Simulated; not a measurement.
Run report: CH₅B₄ (charge −1), single-point calculation

CH₅B₄, charge −1, computed with RKS r2SCAN-D4/def2-TZVPD.

The geometry comes from this level: B3LYP-D4/def2-SVPD.

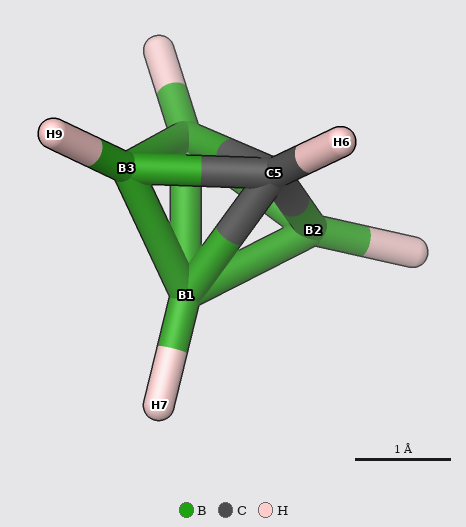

*The structure as given in the input (stick view, seen at a tilt; atoms are numbered from 1 in the order of the input).*

Bond lengths as drawn: B–B 1.67 to 1.82 Å, B–C 1.56 to 1.71 Å, B–H 1.20 Å and C–H 1.09 Å.

## The input
```yaml
crystal:
  periodic: [false, false, false]
  atoms:
    - {symbol: B, position_ang: [0.649572, -0.848073, -0.155436]}
    - {symbol: B, position_ang: [0.772115, 0.713987, -0.729538]}
    - {symbol: B, position_ang: [-0.776383, -0.736061, 0.703116]}
    - {symbol: B, position_ang: [-0.786072, 0.116674, -0.730646]}
    - {symbol: C, position_ang: [0.102587, 0.550406, 0.667134]}
    - {symbol: H, position_ang: [0.230498, 1.241392, 1.506856]}
    - {symbol: H, position_ang: [1.479583, -1.719211, -0.142109]}
    - {symbol: H, position_ang: [1.511638, 1.518593, -1.225742]}
    - {symbol: H, position_ang: [-1.464958, -1.267767, 1.529988]}
    - {symbol: H, position_ang: [-1.718571, 0.430061, -1.423612]}
basis:
  gaussian: {orbitals: def2-TZVPD, initial_orbitals: start.molden}
total_charge: -1
hamiltonian: {xc: r2scan, dispersion: d4}
scf: {omitted_lower_state_checks: [starts]}
output: {orbitals: {seedname: orbitals}}
```

Hardware: 2 threads of Intel Xeon @ 2.50GHz, 15 GiB of memory available, shared host.

Command:
```bash
dft run in.yaml --threads 2 --pin off --events-out ev --progress --plain --max-ram 4352MiB
```

## The program's output
```
Functional definition: r2SCAN
  name "r2SCAN"
  cite "Furness, Kaplan, Ning, Perdew & Sun, J. Phys. Chem. Lett. 11, 8208 (2020) doi:10.1021/acs.jpclett.0c02405"
  cite "Furness, Kaplan, Ning, Perdew & Sun, J. Phys. Chem. Lett. 11, 9248 (2020) doi:10.1021/acs.jpclett.0c03077"
  parent r2scan
  parameter k0 = 0.174
  parameter k1 = 0.065
  parameter a1 = 4.9479
  exchange = r2scan_x(k0 = k0, k1 = k1, a1 = a1)
  correlation = r2scan_c
these checks for a lower state are left out or cut short: starts
1089 factors; their error is unknown
mean field evaluation 1: about -3822.1872 eV, gradient 4.2e0 eV
mean field evaluation 2: about -3822.2174 eV, gradient 2.7e-2 eV
mean field evaluation 4: about -3822.2101 eV, gradient 1.8e-4 eV
mean field -3822.21011223 eV, -140.4636308376 hartree, gradient 1.3e-5 eV, S^2 0.000000; 0 other end points of the search recorded, 0 dependent functions left out
reference -3822.21013337 eV, -140.4636316141 hartree; 16, 16 occupied and 214, 214 virtual orbitals, 1089 factors
Total energy: -3822.26387619 eV, -140.4656066263 hartree
Checks for a lower state left out: starts
```

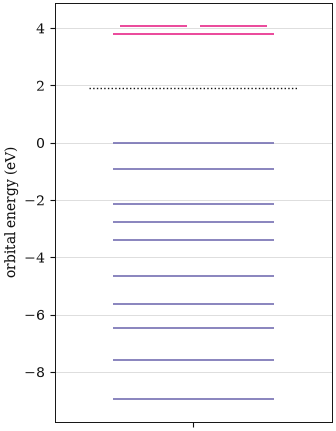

*Orbital energies near the frontier; the dotted line parts filled from empty levels, and levels within 0.02 eV of each other stand side by side.*

Highest filled −0.01 eV, lowest empty 3.80 eV, 3.81 eV apart.

## Results in brief

| quantity | value |
| --- | --- |
| outcome | converged |
| total energy | −3822.2639 eV |
| mean-field energy | −3822.2101 eV |
| dispersion energy | −0.0537 eV |
| SCF solution under orbital rotations | stable |
| HOMO | −0.01 eV |
| LUMO | 3.80 eV |
| wall time | 6 s (CPU time 11 s) |
| peak memory | 0.28 GiB |
